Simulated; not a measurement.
# Formation energy and levels of the substitutional impurity Mg_Al in AlN (F-43m)

Wanted: the transition levels of a substitutional impurity in AlN (F-43m), from a cell of 54 host atoms with 1 Al taken out and 1 Mg put in.

Program: an electronic-structure code. Level of theory: place-levels on r2SCAN runs: charge-transition levels and formation energies with image-charge correction and potential alignment at the atomic sites; PAW set soft_1. Results are calculated unless marked as measured.

**1. Set-up**

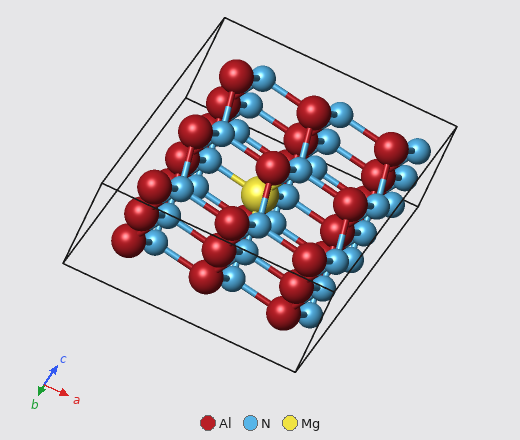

The cell as given, from a free direction (aluminium red, nitrogen blue, magnesium yellow).

The cell holds 54 atoms: 26 Al, 27 N and 1 Mg. Cell: a = 9.269 Å, b = 9.269 Å, c = 9.269 Å, α = 60.0°, β = 60.0°, γ = 60.0°. It derives from AlN (space group F-43m). Nearest the centre at fractional (0.333, 0.667, 0.667): Mg35 at 0.00 Å, N34 at 1.89 Å, N30 at 1.89 Å, N18 at 1.89 Å, N36 at 1.89 Å, Al23 at 3.09 Å, Al31 at 3.09 Å, Al5 at 3.09 Å.

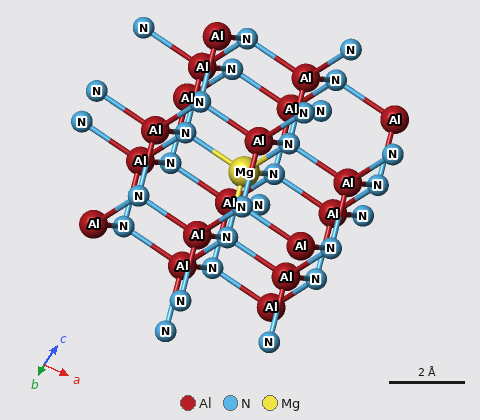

The atoms within 5 Å of the centre.

As a file:

```xyz
54
Lattice="0.0000 6.5542 6.5542 6.5542 0.0000 6.5542 6.5542 6.5542 0.0000" Properties=species:S:1:pos:R:3 pbc="T T T"
Al    0.0000    0.0000    0.0000
N     1.0924    1.0924    1.0924
Al    2.1847    2.1847    0.0000
N     3.2771    3.2771    1.0924
Al    4.3695    4.3695    0.0000
N     5.4618    5.4618    1.0924
Al    2.1847    0.0000    2.1847
N     3.2771    1.0924    3.2771
Al    4.3695    2.1847    2.1847
N     5.4618    3.2771    3.2771
Al    6.5542    4.3695    2.1847
N     7.6466    5.4618    3.2771
Al    4.3695    0.0000    4.3695
N     5.4618    1.0924    5.4618
Al    6.5542    2.1847    4.3695
N     7.6466    3.2771    5.4618
Al    8.7389    4.3695    4.3695
N     9.8313    5.4618    5.4618
Al    0.0000    2.1847    2.1847
N     1.0924    3.2771    3.2771
Al    2.1847    4.3695    2.1847
N     3.2771    5.4618    3.2771
Al    4.3695    6.5542    2.1847
N     5.4618    7.6466    3.2771
Al    2.1847    2.1847    4.3695
N     3.2771    3.2771    5.4618
Al    4.3695    4.3695    4.3695
N     5.4618    5.4618    5.4618
Al    6.5542    6.5542    4.3695
N     7.6466    7.6466    5.4618
Al    4.3695    2.1847    6.5542
N     5.4618    3.2771    7.6466
Al    6.5542    4.3695    6.5542
N     7.6466    5.4618    7.6466
Mg    8.7389    6.5542    6.5542
N     9.8313    7.6466    7.6466
Al    0.0000    4.3695    4.3695
N     1.0924    5.4618    5.4618
Al    2.1847    6.5542    4.3695
N     3.2771    7.6466    5.4618
Al    4.3695    8.7389    4.3695
N     5.4618    9.8313    5.4618
Al    2.1847    4.3695    6.5542
N     3.2771    5.4618    7.6466
Al    4.3695    6.5542    6.5542
N     5.4618    7.6466    7.6466
Al    6.5542    8.7389    6.5542
N     7.6466    9.8313    7.6466
Al    4.3695    4.3695    8.7389
N     5.4618    5.4618    9.8313
Al    6.5542    6.5542    8.7389
N     7.6466    7.6466    9.8313
Al    8.7389    8.7389    8.7389
N     9.8313    9.8313    9.8313
```

The host's dielectric constants go in as inputs: 4.64 for the electrons alone, 8.51 with the ions, computed on the host (DFPT, PBEsol, on the r2SCAN cell), and a cell off the functional's own equilibrium shifts the ionic part.

The cell's shortest repeat is 9.3 Å.

**2. The runs of each charge state**

Levels follow from differences of total energies between charge states, each relaxed by itself.

Each atom starts 0.05 Å or so off its site in a random direction: a symmetric start keeps its symmetry, and would miss off-centre moves and Jahn–Teller distortions. Forces are taken at one point at (¼, ¼, ¼). The cell holds 1 electron more than the neutral one, with a uniform background that keeps it neutral on the whole.

The sampling was tested on the host first: at the k-points planned (1x1x1 shifted 0.25 0.25 0.25) its energy lies 0.045 eV an atom from the dense-mesh value, so the final energies take a denser sampling.

One of the inputs; charge, spin and start change from state to state.

qm1.relax/input.yaml reads:

```yaml
crystal:
  lattice:
    - [0.0, 2.18472995, 2.18472995]
    - [2.18472995, 0.0, 2.18472995]
    - [2.18472995, 2.18472995, 0.0]
  atoms:
    - { symbol: Al, position: [0.0, 0.0, 0.0] }
    - { symbol: "N", position: [0.25, 0.25, 0.25] }
  supercell: [3, 3, 3]
  defects: [{ substitution: { at: 34, symbol: Mg } }]
total_charge: -1
basis:
  ecutwfc: 500
  xc_grid: 2
hamiltonian:
  xc: r2scan
  pseudopotentials: { kind: paw, paw: { folder: soft_1 } }
kpoints:
  mp_grid: { grid: [1, 1, 1], shift: [0.25, 0.25, 0.25] }
scf:
  occupations: { method: fixed }
  max_iter: 60
output:
  forces: true
  charged_corrections: { epsilon: 4.64, static_epsilon: 8.51 }
relax:
  f_tol: 0.02
  max_steps: 80
  random_displacement: { amplitude: 0.05, seed: 1505 }
checkpoint:
  write: "../qm1.relax.run"
  compress: false
  write_wavefunctions: true
  write_every: 100000
```

Started as:

```bash
dft run input.yaml --threads 4 --pin off --max-ram 7536MiB --backend cpu --events-out ev --progress --plain --runs-dir out
```

Defect states can disperse in a cell of this size, so the energy is taken again at a 2×2×2 shifted mesh, on the relaxed structure.

The run of this state that the levels use, under r2SCAN:

qm1.point/input.yaml reads:

```yaml
crystal:
  checkpoint: "../qm1.relax.run"
  host: checkpoint
total_charge: -1
basis:
  ecutwfc: 500
  xc_grid: 2
hamiltonian:
  xc: r2scan
  pseudopotentials: { kind: paw, paw: { folder: soft_1 } }
kpoints:
  mp_grid: { grid: [2, 2, 2], shift: [0.5, 0.5, 0.5] }
scf:
  occupations: { method: fermi_dirac, width: 0.01 }
  max_iter: 60
output:
  forces: true
  eigenvalues: true
  charged_corrections:
    epsilon: 4.64
    static_epsilon: 8.51
    defect_position: [0.333333, 0.666667, 0.666667]
  eigenstates: { localisation: true }
  populations: true
  band_densities: [{ bands: [v1, v1] }, { bands: [c1, c1] }]
  write_density: true
  write_potential: true
  volumetric_format: npy
  elf: true
checkpoint:
  read: "../qm1.relax.run"
  write: "../qm1.point.run"
  compress: false
  write_wavefunctions: false
  write_every: 100000
```

Relaxations under r2SCAN at one point at (¼, ¼, ¼); times on 4 threads of Arm Neoverse V1, shared host:

| charge | moment (μB) | occupations | outcome | steps | largest displacement against the far atoms (Å) | time |
| --- | --- | --- | --- | --- | --- | --- |
| −1 | 0 | fixed | converged | 5 | 0.13 | 47 s |
| 0 | 1 | fixed | converged | 9 | 0.20 | 3.4 min |
| +1 | 0 | fixed | converged | 7 | 0.16 | 2.6 min |
| +1 | 2 | fixed | converged | 7 | 0.18 | 2.9 min |

Single points under r2SCAN at a 2×2×2 shifted mesh; times on 4 threads of Arm Neoverse V1, shared host:

| charge | moment (μB) | occupations | outcome | time |
| --- | --- | --- | --- | --- |
| −1 | 0 | fermi-dirac | converged | 48 s |
| 0 | 1 | fermi-dirac | converged | 2.2 min |
| +1 | 0 | fermi-dirac | converged | 59 s |
| +1 | 2 | fermi-dirac | converged | 2 min |

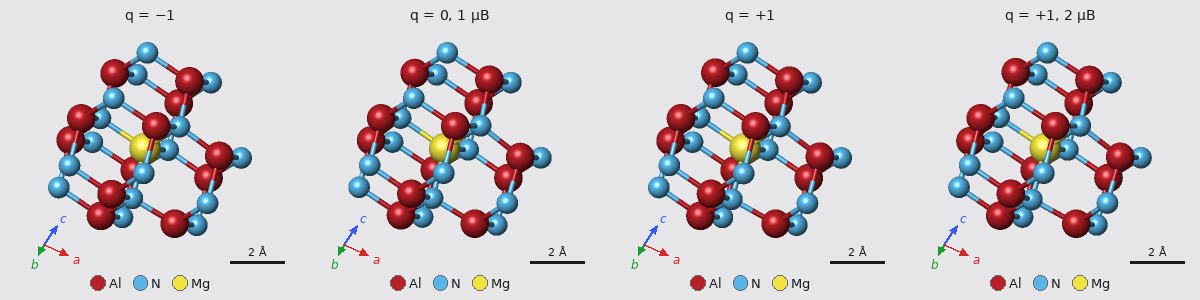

The structures near the centre after relaxation with r2SCAN, by charge.

Distances (Å) from Mg35 to the nearest atoms after relaxation with r2SCAN:

| charge | moment (μB) | 1. | 2. | 3. | 4. | 5. | 6. |
| --- | --- | --- | --- | --- | --- | --- | --- |
| −1 | 0 | N 2.01 | N 2.01 | N 2.01 | N 2.02 | Al 3.09 | Al 3.09 |
| 0 | 1 | N 2.00 | N 2.01 | N 2.01 | N 2.12 | Al 3.05 | Al 3.06 |
| +1 | 0 | N 2.00 | N 2.05 | N 2.05 | N 2.05 | Al 3.09 | Al 3.09 |
| +1 | 2 | N 1.98 | N 2.08 | N 2.08 | N 2.08 | Al 3.08 | Al 3.08 |

**3. Levels against the band edges, r2SCAN**

A charged cell interacts with its images and the background, and its potential has another zero than the host's. place-levels removes the first by a point-charge model, screened by the static dielectric constant since the ions have relaxed around the charge, and the second by comparing potentials at atoms far from the defect.

The host is a run of the defect-free crystal in the same cutoffs, grids and k-points, so that basis and sampling errors cancel in part in the differences. The host is run in a cell of 2 atoms on a matching mesh. Its band edges are searched through the zone by a band path, so the gap is smaller than, or equal to, that on the mesh. Chemical potentials are energies per atom of Al (fcc) and Mg (hcp), run with the same functional and cutoff.

levels.point.yaml reads:

```yaml
host:
  run: host.point.run
states: [qm1.point.run, q0_M1.point.run, qp1.point.run, qp1_M2.point.run]
geometry_from:
  qm1.point.run: qm1.relax.run
  q0_M1.point.run: q0_M1.relax.run
  qp1.point.run: qp1.relax.run
  qp1_M2.point.run: qp1_M2.relax.run
  host.point.run: host.relax.run
chemical_potentials:
  Al:
    energy: -540.418346
    dataset: <sha256 of the dataset>
  Mg:
    energy: -1926.407918
    dataset: "<sha256 of the dataset>"
epsilon: 4.64
static_epsilon: 8.51
vertical:
  - { from: qm1.point.run, to: qm1.point_neutral.run }
  - { from: qp1.point.run, to: qp1.point_neutral.run }
  - { from: qp1_M2.point.run, to: qp1_M2.point_neutral.run }
```

Started as:

```bash
dft place-levels levels.point.yaml -- --threads 4 --pin off --max-ram 7536MiB
```

Numbers of over 12 decimals in the logs are rounded to 6 here.

What it wrote:

```text
[... repeated set-up lines and file paths are left out, and long positions are rounded to six places ...]
(+1/0) 0.018 eV beneath the valence edge, in the valence band
(0/-1) 0.558 eV above the valence edge, 3.361 eV under the conduction edge
formation energy of charge +1: +3.777 eV with the Fermi level at the valence edge
formation energy of charge 0: +3.758 eV with the Fermi level at the valence edge
formation energy of charge -1: +4.316 eV with the Fermi level at the valence edge
vertical -1 to 0: no energy, since no alignment is typed
  the change from vertical[0].from (qm1.point.run) to vertical[0].to (qm1.point_neutral.run): by its potential at epsilon 4.64 it stands at 0.414 0.748 0.746, with an rms radius of about 2.6 Å (1.5 1.5 1.5 Å across the planes of the cell's vectors); [...]
vertical +1 to 0: no energy, since no alignment is typed
  the change from vertical[1].from (qp1.point.run) to vertical[1].to (qp1.point_neutral.run): by its potential at epsilon 4.64 it stands at 0.459 0.791 0.791, with an rms radius of about 3.3 Å (1.9 1.9 1.9 Å across the planes of the cell's vectors); [...]
vertical +1 to 0: no energy, since no alignment is typed
  the change from vertical[2].from (qp1_M2.point.run) to vertical[2].to (qp1_M2.point_neutral.run): by its potential at epsilon 4.64 it stands at 0.420 0.752 0.753, with an rms radius of about 2.0 Å (1.2 1.2 1.2 Å across the planes of the cell's vectors); [...]
  edges by r2scan, gap 3.918 eV; the host is sampled to repeats of 18.54 Å
  the defect's cells are sampled to repeats of 18.54 Å, like sampling
  charge +1: -26456.7478 eV with its correction of +0.201 eV, at epsilon 8.51, aligned at sites: -0.0949 eV, mean over 19 atomic sites at or beyond 4.63 Å from the host's site at [0.3332, 0.6666, 0.6666] by the defect at [0.3333, 0.6667, 0.6667], with [...]
  charge 0: +0.000 eV for its dipole among its images, +0.054 omitted
  states[1] (q0_M1.point.run): levels filled in part (TS 0.003 eV): its energy is of no whole electron's
  charge -1: -26442.8069 eV with its correction of +0.259 eV, at epsilon 8.51, aligned at sites: +0.0365 eV, mean over 19 atomic sites at or beyond 4.63 Å from the host's site at [0.3332, 0.6666, 0.6666] by the defect at [0.3333, 0.6667, 0.6667], with [...]
  charge +1: states[2] (qp1.point.run) stands 0.130 eV higher, with a moment of 0.00 μB against 2.00
  states[2] (qp1.point.run): levels filled in part (TS 0.017 eV): its energy is of no whole electron's
  of states[3] (qp1_M2.point.run): its alignment with the host at atomic sites is doubtful: the mean over the far sites moves by -0.1906 eV from their farther parts to their nearer, more than 0.05 eV. [...]
  of states[1] (q0_M1.point.run): the far atoms show a dipole or second moment of the defect's charge, for which the correction takes or leaves out 0.054 eV: further moments aren't read, and the relaxed atoms' own pattern can pass for one, so compare a larger [...]
  of states[0] (qm1.point.run): it parts from the run at its places by a charge that spreads by about 1.5 Å along one vector (1.3 Å or more is wide), by its potential at epsilon 4.64, taken for that of held ions (one typed too small widens it), where the cell [...]
  of states[2] (qp1.point.run): how wide its charge is, is not read beside other atoms or cores, and a band state would take no correction. [...]
  of vertical[0].from (qm1.point.run): it parts from the run at its places by a charge that spreads by about 1.5 Å along one vector (1.3 Å or more is wide), by its potential at epsilon 4.64, taken for that of held ions (one typed too small widens it), where [...]
  vertical[0].to (qm1.point_neutral.run): levels filled in part (TS 0.010 eV): its energy is of no whole electron's
  of vertical[0].to (qm1.point_neutral.run): stability_check_not_made
  vertical[1].from (qp1.point.run): levels filled in part (TS 0.017 eV): its energy is of no whole electron's
  of vertical[1].from (qp1.point.run): it parts from the run at its places by a charge that spreads by about 1.9 Å along one vector (1.3 Å or more is wide), by its potential at epsilon 4.64, taken for that of held ions (one typed too small widens it), where [...]
  vertical[1].to (qp1.point_neutral.run): levels filled in part (TS 0.005 eV): its energy is of no whole electron's
  of vertical[1].to (qp1.point_neutral.run): stability_check_not_made
  of vertical[2].from (qp1_M2.point.run): stability_check_not_made
  vertical[2].to (qp1_M2.point_neutral.run): levels filled in part (TS 0.005 eV): its energy is of no whole electron's
  of vertical[2].to (qp1_M2.point_neutral.run): it set out from the moments of a save, which an earlier run chose (saved_moments_taken); stability_check_not_made
```

The job ended after 0.46 s (4 threads of Arm Neoverse V1, shared host).

Levels between the charges placed, in eV above the valence top:

|  | gap (eV) | (+1/0) | (0/−1) |
| --- | --- | --- | --- |
| r2SCAN | 3.92 | -0.02 | 0.56 |

Corrections by state:

| charge | moment (μB) | image terms and alignment (eV) | band filling (eV) | ε used | over the lowest of its charge, as the program ranks them, band filling apart (eV) |
| --- | --- | --- | --- | --- | --- |
| +1 | 2.0 | 0.201 | - | 8.51 | 0.000 |
| 0 | 1.0 | 0.000 | - | - | 0.000 |
| −1 | 0.0 | 0.259 | - | 8.51 | 0.000 |
| +1 | 0.0 | 0.135 | - | 8.51 | 0.130 |

The charged structures listed were also run neutral, and place-levels reads from each pair, by the potential or the spins, how wide the charge is by which they differ; that can be the carrier of either run.

| charge | rms radius (Å) | spread where it is widest against the cell (Å) | wide from (Å) | reading |
| --- | --- | --- | --- | --- |
| +1 | 2.0 | 1.17 | 1.31 | narrow |
| −1 | 2.6 | 1.51 | 1.31 | wide |

The neutral runs of these pairs need not share the spin of the lowest neutral state, and very wide values only mean spread over the cell.

From the program's caveats on the states, each cut to its opening words:

- charge +1 (2 μB): its alignment with the host at atomic sites is doubtful: the mean over the far sites moves by -0.1906 eV from their farther parts to their nearer, more than [...]
- charge +1 (2 μB): the host's ions (past the first shell or, of a walk that freed a part, those that it held) aren't shown at rest: they stand up to 0.057 Å off their sites, 1.09 [...]
- charge +1 (2 μB), 0 (1 μB): flagged: stability check not made
- charge 0 (1 μB): the far atoms show a dipole or second moment of the defect's charge, for which the correction takes or leaves out 0.054 eV: further moments aren't read, and [...]
- charge −1: it parts from the run at its places by a charge that spreads by about 1.5 Å along one vector (1.3 Å or more is wide), by its potential at epsilon 4.64, taken [...]
- charge −1: its alignment with the host at atomic sites is doubtful: the mean over the far sites moves by +0.1824 eV from their farther parts to their nearer, more than [...]
- charge +1: how wide its charge is, is not read beside other atoms or cores, and a band state would take no correction
- charge +1: its alignment with the host at atomic sites is doubtful: the mean over the far sites moves by -0.1462 eV from their farther parts to their nearer, more than [...]

Chemical potentials of the elements' reference phases, run alike. Formation energy by charge state (elemental references; gap 3.92 eV):

| charge | at valence top (eV) | at conduction bottom (eV) | correction included (eV) |
| --- | --- | --- | --- |
| +1 | 3.78 | 7.69 | 0.20 |
| 0 | 3.76 | 3.76 | 0.00 |
| −1 | 4.32 | 0.40 | 0.26 |

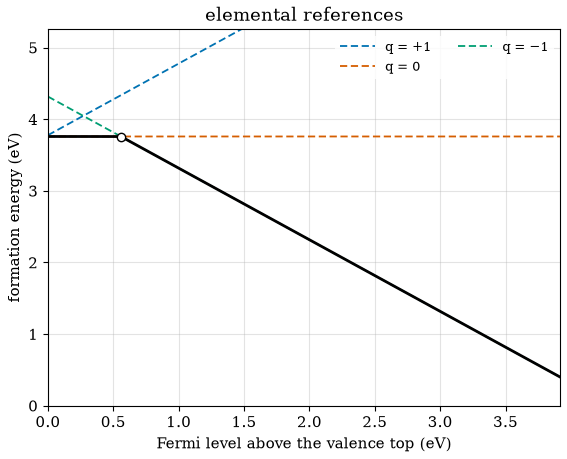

Formation energy against Fermi level; the thick line follows the lowest charge state and circles mark the transition levels.

**4. Effect of the sampling**

The relaxations' own energies give the levels at their sampling, for comparison.

levels.relax_mesh.yaml reads:

```yaml
host:
  run: host.relax.run
states: [qm1.relax.run, q0_M1.relax.run, qp1.relax.run, qp1_M2.relax.run]
chemical_potentials:
  Al:
    energy: -540.418346
    dataset: <sha256 of the dataset>
  Mg:
    energy: -1926.407918
    dataset: "<sha256 of the dataset>"
```

Started as:

```bash
dft place-levels levels.relax_mesh.yaml -- --threads 4 --pin off --max-ram 7536MiB
```

What it wrote:

```text
(+1/0) 0.130 eV above the valence edge, 3.740 eV under the conduction edge
(0/-1) 0.650 eV above the valence edge, 3.220 eV under the conduction edge
formation energy of charge +1: +3.436 eV with the Fermi level at the valence edge
formation energy of charge 0: +3.566 eV with the Fermi level at the valence edge
formation energy of charge -1: +4.216 eV with the Fermi level at the valence edge
  edges by r2scan, gap 3.870 eV; the host is sampled to repeats of 9.27 Å
[... the lines on each state left out ...]
```

Run time: 0.14 s. Hardware: 4 threads.

Levels between neighbouring charges, in eV above the valence top:

|  | gap (eV) | (+1/0) | (0/−1) |
| --- | --- | --- | --- |
| one point at (¼, ¼, ¼) | 3.87 | 0.13 | 0.65 |
| a 2×2×2 shifted mesh | 3.92 | -0.02 | 0.56 |

Going from one point at (¼, ¼, ¼) to a 2×2×2 shifted mesh moves the levels that carry no band-filling term by up to 0.15 eV and formation energies against the elements by up to 0.34 eV.

**5. Results**

* gap of the host: 3.92 eV (r2SCAN)
* level (plus 1/0): 0.02 eV below the valence top
* level (0/minus 1): 0.56 eV above the valence top
* lowest of the charges placed, just above the valence top (0.02 eV): 0
* lowest of the charges placed, just below the conduction bottom (0.02 eV): −1
* lowest formation energy at mid-gap of the charges run, elemental references: 2.36 eV

What this shows: Of the charges placed (−1, 0 and +1), the lowest changes at 0.56 eV (0/−1) above the valence top, in a gap of 3.92 eV. (+1/0) lies 0.02 eV from a band edge, less than the doubt on such levels. Charges below −1 were not placed, so these runs say nothing of levels that involve them. States placed: +1 at 2 μB and 0 μB; 0 at 1 μB; −1 at 0 μB. Other spin states or structures, where not listed, weren't placed. Mg is taken at its element; compounds, which aren't counted here, bound the chemical potentials and would shift these formation energies. Going from one point at (¼, ¼, ¼) to a 2×2×2 shifted mesh moves the levels that carry no band-filling term by up to 0.15 eV and formation energies against the elements by up to 0.34 eV. The program doubts the alignment of potentials for at least one state, a sign that the cell is small. Keep in mind: r2SCAN makes the gap too small and tends to spread out bound carriers; where a gas molecule sets a chemical potential or the host's formation energy, its binding is uncorrected; force components of up to 0.49 eV/Å remain in a run at the final settings.

[Logs are printed without paths, hosts, clocks, repeated set-up lines and the standing remarks that a program may print on its own settings, such as how far it seeks lower states.]

[Hosts, paths, dates, database ids (printed as entryN), source tags and the programs' standing remarks are cut or masked in the printed files.]

[Where a table of states has a column of steps, it counts the stored structures, which are thinned; the runs took as many ionic steps or more.]

[A defect's name tells the site on which it was built; relaxed atoms can leave that site.]

[For some hosts the program warned that the k-mesh of the response run may be too coarse for force constants and the static dielectric constant; such warnings are not shown here.]
